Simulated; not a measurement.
# Ti6Al6N: geometry relaxation (part 1 of 3)

- system: Ti6Al6N (slab, 13 atoms in the cell)
- method: DFT PBE, scalar-relativistic, plane waves, PAW, PAW set soft_1, no spin polarisation

The structure derives from an entry of the Crystallography Open Database. The input holds or restrains some coordinates. Forces given for the steps count only the free coordinates. Figures and captions count atoms from 1; the log counts them from 0 in places.

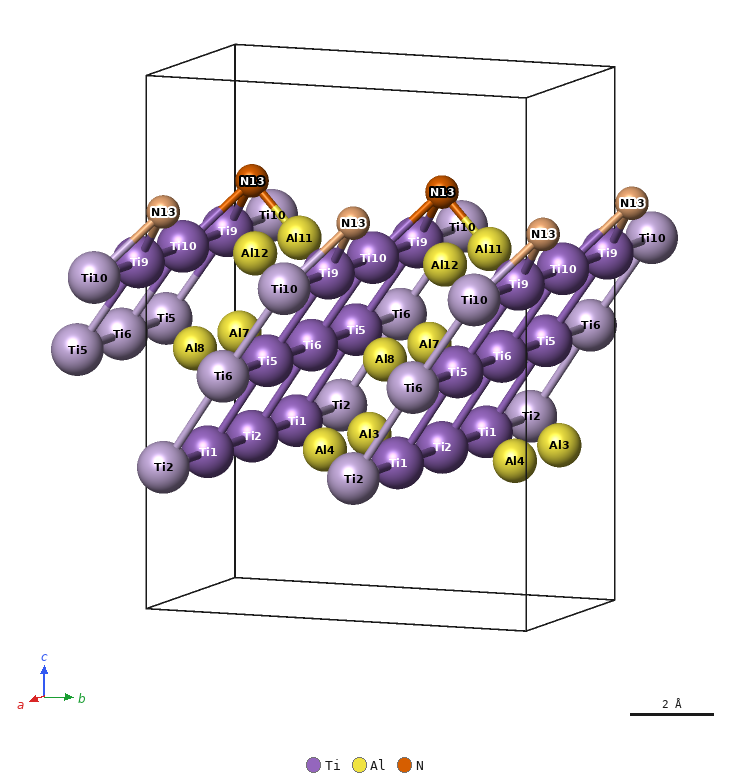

The structure as given in the input (ball-and-stick view of the 1 × 2 repeat of the cell, with the vacuum cut short, seen slightly off an axis; neighbours outside the cell are drawn fainter; atoms are numbered from 1 in the order of the input). An atom can appear more than once, as a periodic image.

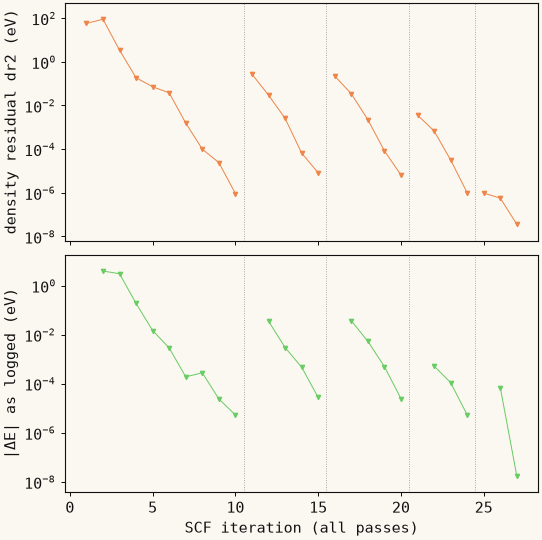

Convergence of the self-consistent field: density residual dr2 and size of the energy change against the SCF iteration. The dotted lines part the SCF passes of the relaxation: geometry steps, rejected trials and re-solves on a re-selected basis. The 5 passes take 3 to 10 iterations each, 27 in all.

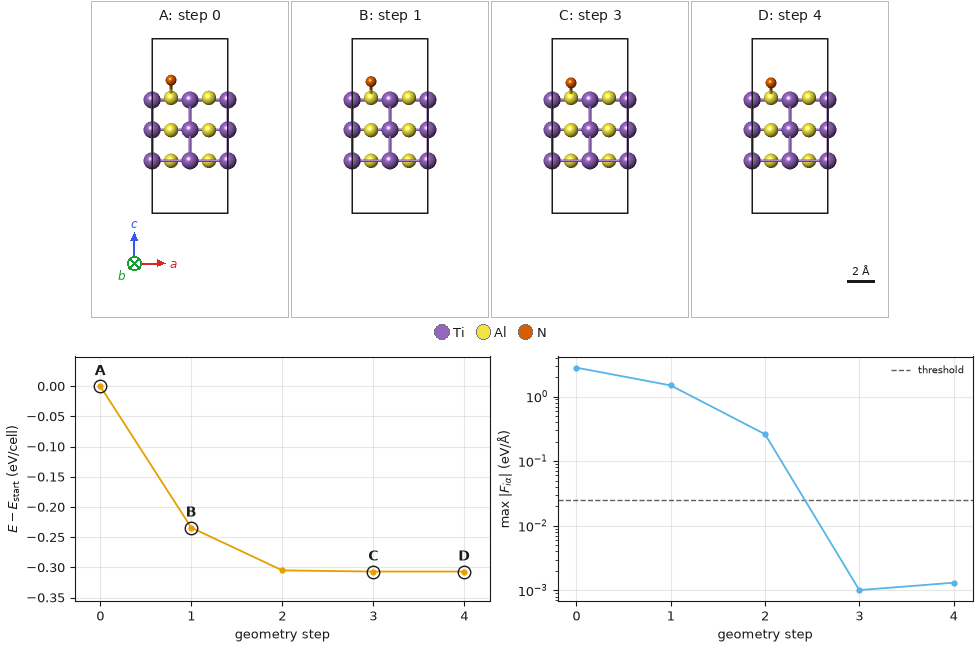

Frames of the restrained relaxation (ball-and-stick view of the cell of the calculation, with the vacuum cut short, along the b axis) above the curves, on which the letters mark them (the first geometry is step 0 here and step 1 in the log).

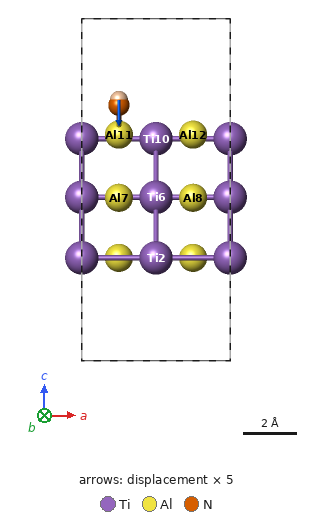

Start (faint) and end (solid) with the displacements as blue arrows, magnified 5 times (ball-and-stick view of the cell of the calculation, with the vacuum cut short, along the b axis). N13 moves most: 0.20 Å. Ti and Al stay in place. The cell stays as it was. Among the contacts that change: Al11–N13 1.811 → 1.670 Å, Ti10–N13 2.382 → 2.262 Å. Among the angles that change: Ti9–N13–Al11 84.2° → 91.4°, Ti9–N13–Ti10 72.6° → 77.2°, Ti5–Ti9–N13 143.5° → 140.7°. After 4 geometry steps the energy has fallen by 0.307 eV per cell of the calculation. Largest force component: 2.8 eV/Å at the start, 0.0013 eV/Å at the end. (Atoms are counted from 1 in the order of the input.)

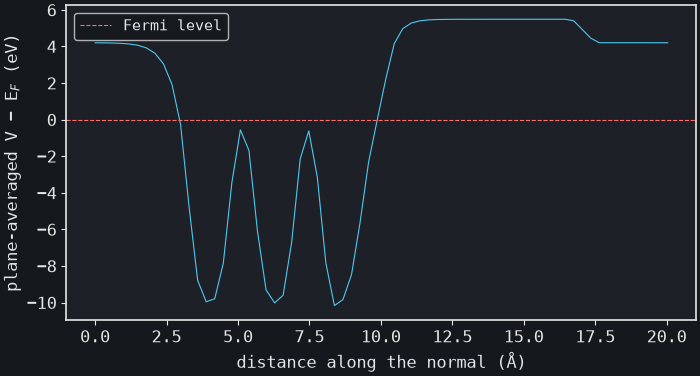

Plane average of the electrostatic potential energy of an electron across the cell, from the Fermi level. The vacuum level lies 5.48 eV above the Fermi level on the upper side and 4.20 eV on the lower.

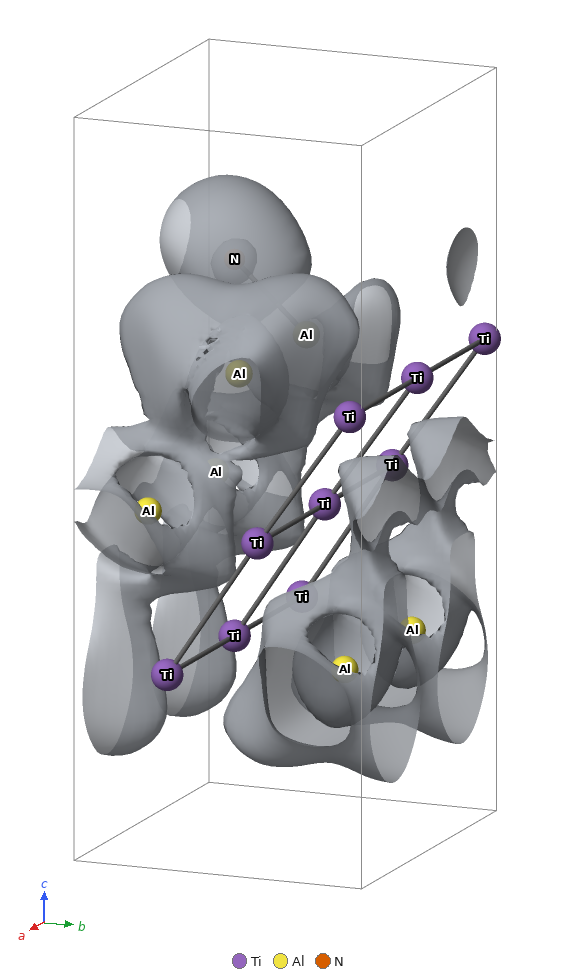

Isosurface of the electron localisation function at 0.6 (grey), seen slightly off an axis. Only the valence region is drawn (cores and ρ < 0.01 e/Å³ removed). Sticks mark near contacts. Along the contacts the grid gives the following. Al–N (1.67 Å): the ELF is about 0.80 at the midpoint. Ti–N (2.26 Å): the ELF is about 0.25 at the midpoint (no shared pair; the contact is polar). Core electrons are frozen (PAW), so the fields are smoothed inside the atomic spheres.

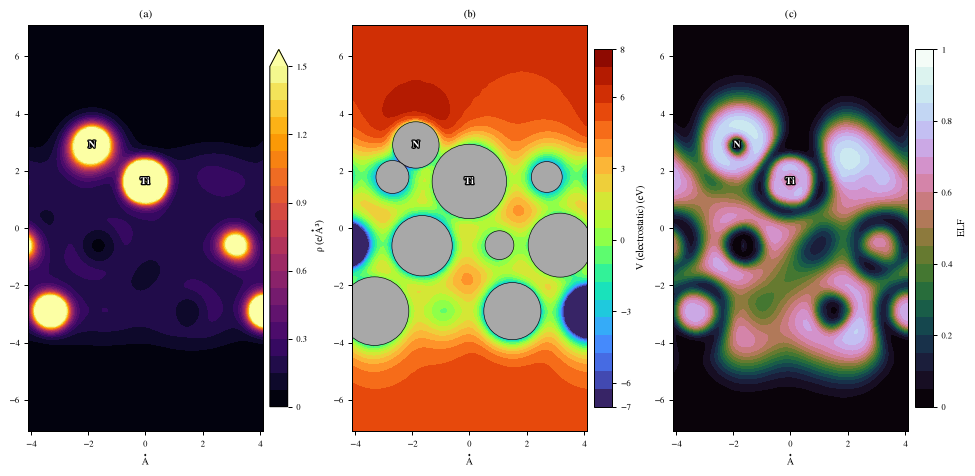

(a) valence pseudo-density; (b) electrostatic potential energy of an electron; (c) electron localisation function on the (110) plane of the calculation cell, a cut from vacuum to vacuum. Grey discs, where drawn, cover atomic cores. The section cuts through Ti and N sites. Ti–N (2.26 Å): ρ is about 0.42 e/Å³ halfway; the ELF is about 0.25 at the midpoint; a polar contact without a shared pair, in a metal. The density dies away to nearly zero in the vacuum. The strong features right at Ti lie inside the PAW spheres (semicore, d or f shells) and say nothing about bonding.

The input that produced these results follows, with the program's output.

## Input file
```yaml
crystal:
  lattice:
    - [5.6437148484, 0.0, 0.0]
    - [0.0, 4.9580382202, 0.0]
    - [0.0, 0.0, 20.1871503241]
  atoms:
    - { symbol: Ti, position: [0.0, 0.32392942, 0.198145847] }
    - { symbol: Ti, position: [0.5, 0.32392942, 0.198145847] }
    - { symbol: Al, position: [0.25, 0.82392942, 0.198145847] }
    - { symbol: Al, position: [0.75, 0.82392942, 0.198145847] }
    - { symbol: Ti, position: [0.0, 0.6376472326, 0.3123548605] }
    - { symbol: Ti, position: [0.5, 0.6376472326, 0.3123548605] }
    - { symbol: Al, position: [0.25, 0.1401678783, 0.3113266784] }
    - { symbol: Al, position: [0.75, 0.1401678783, 0.3113266784] }
    - { symbol: Ti, position: [0.0, 0.9594831316, 0.4225709848] }
    - { symbol: Ti, position: [0.5, 0.9594831316, 0.4225709848] }
    - { symbol: Al, position: [0.25, 0.4565330558, 0.4303306898] }
    - { symbol: Al, position: [0.75, 0.4565330558, 0.4303306898] }
    - { symbol: "N", position: [0.25, 1.2065330558, 0.4957647563] }
basis:
  ecutwfc: 420
kpoints:
  mp_grid: { grid: [5, 6, 1] }
hamiltonian:
  xc: pbe
  pseudopotentials: { kind: paw, paw: { folder: soft_1 } }
scf:
  occupations: { method: gaussian, width: 0.1 }
output:
  forces: true
  eigenvalues: true
  write_density: true
  write_potential: true
  elf: true
  volumetric_format: npy
relax:
  adjacent_minimum: "off"
  f_tol: 0.025
  max_steps: 16
  constraints:
    - { sites: [0, 1, 2, 3, 4, 5, 6, 7, 8, 9, 10, 11] }
    - { sites: [12], fix: xy }
efield:
  axis: 3
  dipole_correction: true
  ramp_width: 0.04
```

Launch command:
```bash
dft run input.yaml --threads 4 --pin off --max-ram 12288MiB --backend cpu --events-out ev --progress --plain --runs-dir out
```

## Output
```
Engine: dft, aarch64-unknown-linux-gnu
Pseudopotentials: kind: paw
Pseudopotential: Ti, paw, valence charge 12, recommended cutoff 420 eV (normal), [file]
Pseudopotential: Al, paw, valence charge 3, recommended cutoff 420 eV (normal), [file]
Pseudopotential: N, paw, valence charge 5, recommended cutoff 420 eV (normal), [file]
Functional definition: PBE
  parameter kappa = 0.804
  parameter beta = 0.06672455060314922
  exchange = pbe_x(kappa = kappa, mu = beta*pi^2/3)
  correlation = pbe_c(beta = beta)
Crystal: 13 atoms, lattice volume = 564.872 Å³
Basis set: ecut = 420 eV, 11073 PW (Γ), exchange–correlation on 80×72×270 points (8 copies of the dense FFT grid, shifted against one another)
Bands: 61, of which v1, the nominal top of the filled ones, is band 48 counted from 1 (47 counted from 0)
Symmetry: 2 space group operations
Space group: Pm (ITA 6), of the structure as read, at distance tolerance 8.3e-5 Å
k-points: 12 of 30 (time reversal used)
Non-local potential: Ti, projectors of the file, l = 0: 3, l = 1: 2, l = 2: 3, l = 3: 1
Non-local potential: Al, projectors of the file, l = 0: 2, l = 1: 2, l = 2: 1
Non-local potential: N, projectors of the file, l = 0: 2, l = 1: 2, l = 2: 1
PAW form: soft (Blöchl's): semilocal exchange-correlation on the pseudo side does not see the compensation charge
PAW one-centre angular grid: Ti, 590 points (default); XC on 64 Gauss nodes
PAW one-centre angular grid: Al, 110 points (default); XC on 64 Gauss nodes
PAW one-centre angular grid: N, 110 points (default); XC on 64 Gauss nodes
Initial density: superposition of atomic densities (neutral atoms: chi_scale 0, normalization atom)
Initial wavefunctions: pseudopotential atomic-orbital guess
Functional: x = pbe(κ = 0.804, μ = 0.2195149727645171), c = pbe(β = 0.06672455060314922)
SCF iter   1: F=—  HF=-18612.855063 eV  |F-HF|=—  |Δ(HF+E_count)|=         —  Δρ=5.14e-2  dr2=5.67e1  ethr=3.10e-3  p=0.000 e·Å  D=1.00e-6 V/Å  ΔV_dip=-0.00 eV  dr2_dipole=7.66e0  V_vac-E_F(+/−)=7.78/7.78 eV  ⟨swp⟩=9.0  Hψ=3823  notcnv=0
efield: sawtooth ramp at fractional position 0.8270 (placed from the atoms, in the widest stretch of the axis that holds none; the zero of the levels goes with the place), width 0.0400; the density the first Hamiltonian is built on has a dipole p = 0.000 e·Å; the dipole correction subtracts the counter field D = 1.00e-6 V/Å, which shifts the + side's vacuum level by -0.00 eV against the − side's; the planar-averaged density in the ramp window peaks in size at 8.1e-7 e/Å³
preconditioner: auto → LDOS  [metal: Δε(μ)=0.041 eV  Ē_g=4.558 eV  σ=0.100 eV  W_gap=0.23  n_scr=84 (ndim 8)  ℏωp=10.7 eV  f_vac=0.522  D(μ)=9.62/eV (n_scr^D=54)  β→1.0]
SCF iter   2: F=—  HF=-18608.944447 eV  |F-HF|=—  |Δ(HF+E_count)|=    3.91e0  Δρ=6.00e-2  dr2=8.84e1  ethr=3.10e-3  p=-0.403 e·Å  D=-1.29e-1 V/Å  ΔV_dip=2.61 eV  dr2_dipole=2.42e1  V_vac-E_F(+/−)=5.92/3.31 eV  ⟨swp⟩=4.6  Hψ=2010  notcnv=0  defer=58
SCF iter   3: F=—  HF=-18605.929355 eV  |F-HF|=—  |Δ(HF+E_count)|=    3.02e0  Δρ=1.23e-2  dr2=3.39e0  ethr=3.10e-3  p=-0.099 e·Å  D=-3.16e-2 V/Å  ΔV_dip=0.64 eV  dr2_dipole=8.85e-1  V_vac-E_F(+/−)=5.96/5.33 eV  ⟨swp⟩=4.6  Hψ=1991  notcnv=0  defer=50
SCF iter   4: F=—  HF=-18605.743337 eV  |F-HF|=—  |Δ(HF+E_count)|=   1.86e-1  Δρ=4.06e-3  dr2=1.85e-1  ethr=3.10e-3  p=-0.211 e·Å  D=-6.77e-2 V/Å  ΔV_dip=1.37 eV  dr2_dipole=2.42e-2  V_vac-E_F(+/−)=5.92/4.55 eV  ⟨swp⟩=2.0  Hψ=787  notcnv=0  defer=50
SCF iter   5: F=—  HF=-18605.728734 eV  |F-HF|=—  |Δ(HF+E_count)|=   1.46e-2  Δρ=2.06e-3  dr2=7.15e-2  ethr=1.95e-4  p=-0.248 e·Å  D=-7.94e-2 V/Å  ΔV_dip=1.60 eV  dr2_dipole=2.38e-2  V_vac-E_F(+/−)=5.83/4.23 eV  ⟨swp⟩=3.1  Hψ=1373  notcnv=0  defer=53
SCF iter   6: F=—  HF=-18605.731576 eV  |F-HF|=—  |Δ(HF+E_count)|=   2.84e-3  Δρ=1.25e-3  dr2=3.78e-2  ethr=7.52e-5  p=-0.249 e·Å  D=-7.99e-2 V/Å  ΔV_dip=1.61 eV  dr2_dipole=9.75e-3  V_vac-E_F(+/−)=5.81/4.20 eV  ⟨swp⟩=1.2  Hψ=708  notcnv=0  defer=53
SCF iter   7: F=—  HF=-18605.731387 eV  |F-HF|=—  |Δ(HF+E_count)|=   1.89e-4  Δρ=3.31e-4  dr2=1.55e-3  ethr=3.98e-5  p=-0.247 e·Å  D=-7.92e-2 V/Å  ΔV_dip=1.60 eV  dr2_dipole=4.55e-4  V_vac-E_F(+/−)=5.80/4.20 eV  ⟨swp⟩=1.2  Hψ=695  notcnv=0  defer=53
SCF iter   8: F=—  HF=-18605.731662 eV  |F-HF|=—  |Δ(HF+E_count)|=   2.76e-4  Δρ=1.02e-4  dr2=1.00e-4  ethr=1.64e-6  p=-0.245 e·Å  D=-7.86e-2 V/Å  ΔV_dip=1.59 eV  dr2_dipole=1.70e-5  V_vac-E_F(+/−)=5.79/4.21 eV  ⟨swp⟩=2.2  Hψ=1016  notcnv=0  defer=51
SCF iter   9: F=—  HF=-18605.731686 eV  |F-HF|=—  |Δ(HF+E_count)|=   2.37e-5  Δρ=3.81e-5  dr2=2.41e-5  ethr=1.06e-7  p=-0.246 e·Å  D=-7.88e-2 V/Å  ΔV_dip=1.59 eV  dr2_dipole=7.22e-6  V_vac-E_F(+/−)=5.79/4.20 eV  ⟨swp⟩=2.4  Hψ=1090  notcnv=0  defer=51
SCF iter  10: F=-18605.731693 eV  HF=-18605.731691 eV  |F-HF|=1.91e-6  |Δ(HF+E_count)|=   5.26e-6  Δρ=1.49e-5  dr2=9.22e-7  ethr=1.64e-8  p=-0.246 e·Å  D=-7.88e-2 V/Å  ΔV_dip=1.59 eV  dr2_dipole=4.27e-9  V_vac-E_F(+/−)=5.79/4.20 eV  ⟨swp⟩=27.8  Hψ=8244  notcnv=0
SCF 1 converged in 10 iterations: F = -18605.731693 eV  dr2 = 9.22e-7
  greatest PAW one-centre occupation: 0.999 electrons in one spin orbital (limit 2), on the Ti atom at site 1 (counted from 0), in its partial waves of l = 0
relax step   1: F+E_penalty+E_count = -18605.73169329 eV  Δ(F+E_penalty+E_count) = +0.000e0 eV  max|allowed force component| = 2.803e0 eV/Å  Δτ_max = 0.0000 Å  (10 SCF iters, dr2 threshold 1.56e-5 eV, accepted)
Initial density: handed on by an earlier stage of this run
Initial wavefunctions: those handed on with the density
iter 1 solved again at ethr=2.66e-4 eV; its pass at ethr=3.10e-3 eV (dr2=2.53e-1 eV) is discarded
SCF iter   1: F=—  HF=-18606.004575 eV  |F-HF|=—  |Δ(HF+E_count)|=         —  Δρ=5.31e-3  dr2=2.70e-1  ethr=2.66e-4  p=-0.246 e·Å  D=-7.88e-2 V/Å  ΔV_dip=1.59 eV  dr2_dipole=2.87e-2  V_vac-E_F(+/−)=5.80/4.21 eV  ⟨swp⟩=1.1  Hψ=2231  notcnv=0  defer=51
efield: sawtooth ramp at fractional position 0.8270 (handed on by an earlier solve), width 0.0400; the density the first Hamiltonian is built on has a dipole p = -0.246 e·Å; the dipole correction subtracts the counter field D = -7.88e-2 V/Å, which shifts the + side's vacuum level by +1.59 eV against the − side's; the planar-averaged density in the ramp window peaks in size at 2.0e-6 e/Å³
preconditioner: auto → LDOS  [metal: Δε(μ)=0.005 eV  Ē_g=4.038 eV  σ=0.100 eV  W_gap=0.03  n_scr=84 (ndim 8)  ℏωp=10.7 eV  f_vac=0.546  D(μ)=14.84/eV (n_scr^D=98)  β→1.0]
SCF iter   2: F=—  HF=-18605.969315 eV  |F-HF|=—  |Δ(HF+E_count)|=   3.53e-2  Δρ=2.15e-3  dr2=2.95e-2  ethr=2.66e-4  p=-0.214 e·Å  D=-6.85e-2 V/Å  ΔV_dip=1.38 eV  dr2_dipole=1.19e-3  V_vac-E_F(+/−)=5.58/4.20 eV  ⟨swp⟩=2.0  Hψ=1041  notcnv=0  defer=51
SCF iter   3: F=—  HF=-18605.966352 eV  |F-HF|=—  |Δ(HF+E_count)|=   2.96e-3  Δρ=5.05e-4  dr2=2.57e-3  ethr=3.10e-5  p=-0.224 e·Å  D=-7.17e-2 V/Å  ΔV_dip=1.45 eV  dr2_dipole=8.88e-5  V_vac-E_F(+/−)=5.65/4.20 eV  ⟨swp⟩=2.8  Hψ=1039  notcnv=0  defer=51
SCF iter   4: F=—  HF=-18605.965885 eV  |F-HF|=—  |Δ(HF+E_count)|=   4.68e-4  Δρ=9.33e-5  dr2=6.60e-5  ethr=2.71e-6  p=-0.222 e·Å  D=-7.10e-2 V/Å  ΔV_dip=1.43 eV  dr2_dipole=2.96e-6  V_vac-E_F(+/−)=5.63/4.20 eV  ⟨swp⟩=2.9  Hψ=1094  notcnv=0  defer=51
SCF iter   5: F=-18605.965915 eV  HF=-18605.965912 eV  |F-HF|=2.86e-6  |Δ(HF+E_count)|=   2.73e-5  Δρ=3.09e-5  dr2=8.20e-6  ethr=6.95e-8  p=-0.222 e·Å  D=-7.10e-2 V/Å  ΔV_dip=1.43 eV  dr2_dipole=5.27e-7  V_vac-E_F(+/−)=5.63/4.20 eV  ⟨swp⟩=25.8  Hψ=8251  notcnv=0
SCF 2 converged in 5 iterations: F = -18605.965915 eV  dr2 = 8.20e-6
relax step   2: F+E_penalty+E_count = -18605.96591488 eV  Δ(F+E_penalty+E_count) = -2.342e-1 eV  max|allowed force component| = 1.488e0 eV/Å  Δτ_max = 0.1076 Å  (5 SCF iters, dr2 threshold 1.00e-4 eV, accepted)
```

A run of the PBE relaxation behind this (13 atoms in its input) needed 66 s (wall time) on 4 threads of Arm Neoverse V1, with a peak memory of 1.2 GiB. The host was shared with other jobs. The program was a development build.
